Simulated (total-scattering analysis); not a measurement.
# Heating the bcc solid solution Mo₀.₈₅Cr₀.₁₅: what happens to the pair distribution function

432 atoms of the bcc solid solution Mo₀.₈₅Cr₀.₁₅ were heated step by step at zero pressure. The method: classical molecular dynamics, 2NN MEAM potential (Wang, Kwon, Kim and Lee, npj Comput. Mater. 9, 60 (2023)). On the left stands the X-ray G(r) at four temperatures, each an average over 5.2 ps, on the right the mean square displacement along one direction.

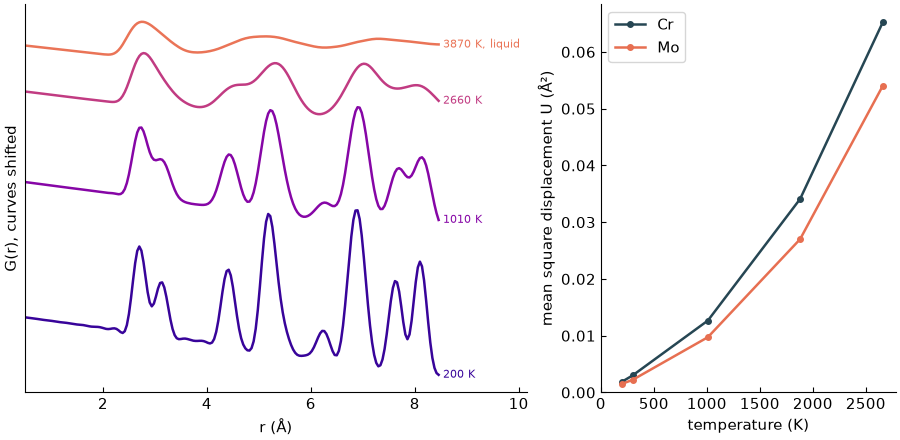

The peaks of G(r) are the distances between atoms; small ripples between them can come from the limited range of Q. Heating makes them wider and lower, since every atom swings further: U of Mo grows from 0.0015 Å² at 200 K to 0.054 Å² at 2660 K. Over that range T rises 13.3-fold and U between 34.3-fold (Cr) and 35.5-fold (Mo), far more than in proportion: at the highest temperature the vibrations are no longer harmonic at all. The motion is classical, so U goes to zero with the temperature; real atoms keep their zero-point motion. The crystal still holds at 2660 K, and the run at 3870 K is liquid. A periodic crystal has no surface where melting could begin and overheats, so these runs only say that the potential's melting point lies below 3870 K.

Measured cost: 2 min on 1 thread of Arm Neoverse V1, shared host (LAMMPS, dynamics of 29500 steps in all, Cr4Mo23, 432 atoms).
